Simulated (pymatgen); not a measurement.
# CoN₂H₆Cl₂: X-ray and neutron lines compared

CoN₂H₆Cl₂, orthorhombic, space group Imma (No. 74), with a = 7.403 Å, b = 7.991 Å and c = 8.000 Å. The two patterns below are simulations from the same structure, for Cu Kα radiation (1.5418 Å) and neutrons of 1.1545 Å (without magnetic scattering). The axis d doesn’t depend on the wavelength, so lines of the same planes stand at the same place.

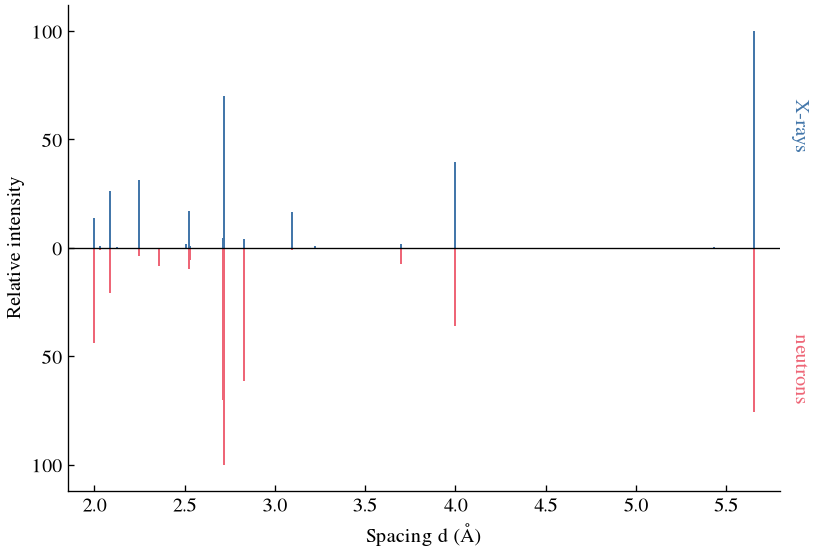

In the range that both cover, (011) (d = 5.654 Å) is the strongest line with X-rays and (202) (d = 2.717 Å) with neutrons. (220) goes from 5 % with X-rays to 70 % with neutrons. (222) goes from 31 % with X-rays to 4 % with neutrons. X-rays scatter from electrons, so Co with 27 of them outweighs H with 1, and the atoms' scattering falls off towards small d. Neutrons scatter from nuclei, without such a fall-off, and with scattering lengths that have nothing to do with the number of electrons: 2.5 fm for Co, 9.6 fm for Cl, 9.4 fm for N and −3.7 fm for H. The negative sign of H means a phase opposite to that of the other nuclei. Both patterns are scaled to their strongest line in the range shown, and some weak lines are left out.

Measured cost of the runs behind these results (pymatgen, CoH6N2Cl2), all on 1 thread of Arm Neoverse N1, shared host:

| run | wall time |
| --- | --- |
| X-ray powder pattern | 3 s |
| neutron powder pattern | 2.8 s |
